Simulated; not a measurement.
# Infrared lines of NaF

Villiaumite (NaF, space group Fm3̄m, No. 225); a = 4.629 Å. Zone-centre modes computed with PBEsol from the forces in 4 × 4 × 4 supercells with displaced atoms (a plane-wave cutoff of 420 eV and 8 × 8 × 8 k-points for the unit cell), at the computed lattice constants. Each line is drawn with a width of 10 cm⁻¹, chosen for the plot; the lines are those of transverse modes, and the longitudinal ones of polar modes lie higher.

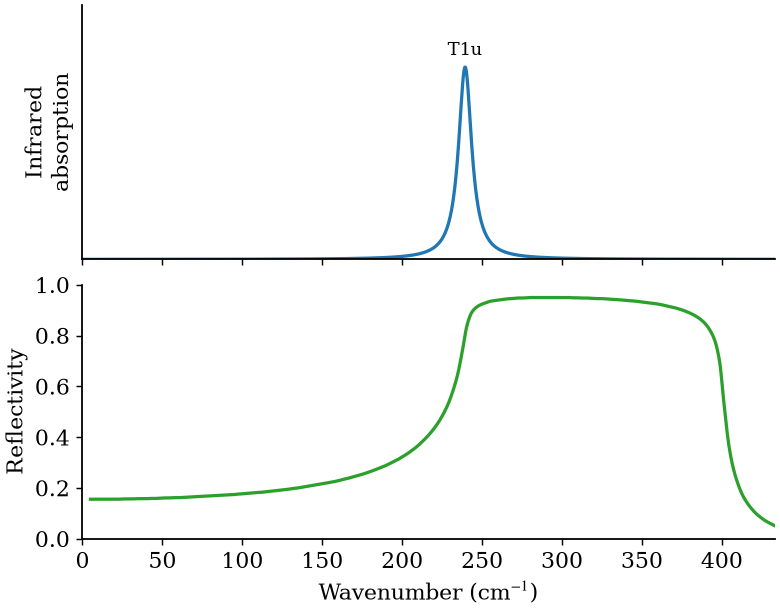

With two atoms in the primitive cell there are 3 optical modes. The two transverse ones lie at 239.4 cm⁻¹; the longitudinal one is lifted by its electric field. More than 80 % of the light is reflected from about 240 to 395 cm⁻¹: the reststrahlen band. The reflectivity treats each mode as an oscillator whose damping is assumed to be 2 % of its frequency.

Measured cost: 2.4 min on 1 × NVIDIA GB200 with 18 threads of Arm Neoverse V2, shared host (finite-displacement phonons and thermal conductivity, PBEsol, NaF, 2 atoms in the unit cell, k-mesh 8×8×8, cutoff 420 eV, supercell 4×4×4, third-order supercell 4×4×4, dense mesh 23×23×23).
